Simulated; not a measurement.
# C2H7NOSi: single-point calculation

The run: single-point calculation of C2H7NOSi. Method and program: RHF-MP2, frozen core/def2-QZVPP.

The geometry comes from this level: PBE0-D4/def2-TZVP.

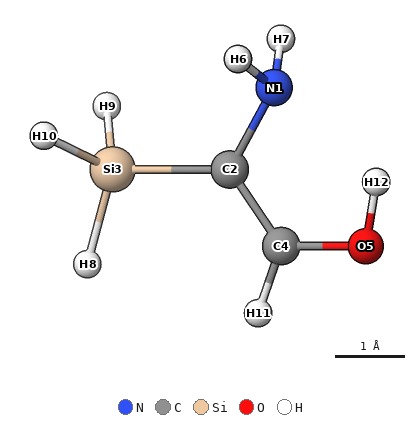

*The structure (ball-and-stick view, seen at a tilt; atoms are numbered from 1 in the order of the input).*

### Input file
```yaml
crystal:
  periodic: [false, false, false]
  atoms:
    - {symbol: N, position_ang: [-0.659508, 1.346401, 0.045404]}
    - {symbol: C, position_ang: [-0.107254, 0.015097, -0.066414]}
    - {symbol: Si, position_ang: [1.445392, -0.509586, 0.786868]}
    - {symbol: C, position_ang: [-0.822385, -0.811730, -0.847076]}
    - {symbol: O, position_ang: [-1.943163, -0.434808, -1.463665]}
    - {symbol: H, position_ang: [-0.012620, 2.050037, -0.290630]}
    - {symbol: H, position_ang: [-0.883381, 1.580030, 1.005500]}
    - {symbol: H, position_ang: [1.738604, -1.932634, 0.467386]}
    - {symbol: H, position_ang: [1.321669, -0.352660, 2.264720]}
    - {symbol: H, position_ang: [2.598507, 0.336911, 0.365267]}
    - {symbol: H, position_ang: [-0.546030, -1.842856, -1.035449]}
    - {symbol: H, position_ang: [-2.052732, 0.500696, -1.197812]}
basis:
  gaussian: {orbitals: "def2-QZVPP.json"}
correlation: {method: mp2}
```

Run on 4 threads of Arm Neoverse V1, 23 GiB of memory available, shared host.

Run as:
```bash
dft run in.yaml --threads 4 --pin off --events-out ev --progress --plain --max-ram 10444MiB
```

### The program's output
```
Functional definition: HF
  name "HF"
  cite "Fock, Z. Phys. 61, 126 (1930) doi:10.1007/BF01340294"
  parent pbe
  exchange = exact_x
  correlation = 0
3047 factors; integrals over basis functions are off by at most 9.7e-4 eV
mean field evaluation 1: about -13550.8705 eV, gradient 4.1e1 eV
mean field evaluation 2: about -13551.0298 eV, gradient 4.1e1 eV
mean field evaluation 4: about -13555.1100 eV, gradient 4.6e0 eV
mean field evaluation 8: about -13555.1808 eV, gradient 3.0e-1 eV
mean field -13555.18117868 eV, -498.1437202847 hartree, gradient 2.3e-6 eV, S^2 0.000000; 0 other end points of the search recorded, 0 dependent functions left out
9 core orbitals not correlated: weight in the atoms' cores, before any rotation towards them, 1.000 or more for the frozen orbitals, at most 0.000 for the correlated occupied ones
reference -13555.18117868 eV, -498.1437202847 hartree; 15, 15 occupied and 484, 484 virtual orbitals, 3047 factors
second order -26.34458308 eV of doubles, -0.00000000 eV of singles
Total energy: -13581.52576176 eV, -499.1118658557 hartree
```

### Key numbers

```json
{"quantity": "outcome", "value": "converged"}
{"quantity": "total energy", "value": "−13581.5258 eV"}
{"quantity": "mean-field energy", "value": "−13555.1812 eV"}
{"quantity": "SCF solution under orbital rotations", "value": "stable"}
{"quantity": "wall time", "value": "28 s (CPU time 1.8 min)"}
{"quantity": "peak memory", "value": "3.4 GiB"}
```
